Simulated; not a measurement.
# Structure of SiO₂

SiO₂ in the trigonal space group R32, with a = 7.996 Å and c = 7.863 Å. Cell and atoms were relaxed with PBEsol.

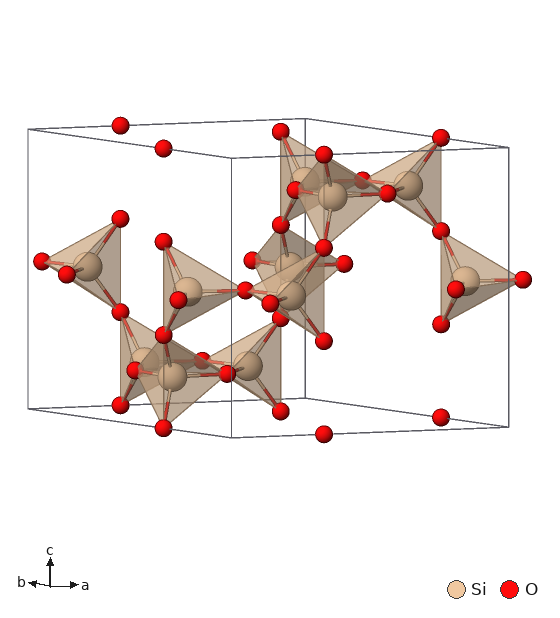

The Si atoms sit inside the shaded polyhedra. Thin lines mark the conventional cell. Atoms beyond the cell are drawn where they complete the neighbours of those inside.

Each Si has four O neighbours, 1.62–1.63 Å away, at the corners of a tetrahedron. The SiO₄ tetrahedra share corners with one another. Each O is bound to two Si. The bonds link all atoms into one three-dimensional net.

The conventional cell holds 9 formula units in 435.4 Å³, which makes a density of 2.06 g/cm³. This is not the usual form of SiO₂, which has the space group P3₁21.

Cost of the run (cell relaxation, PBEsol, SiO2, 9 atoms, k-mesh 6×6×6, cutoff 600 eV): 35 s of wall time on 4 threads of Arm Neoverse V2, shared host.
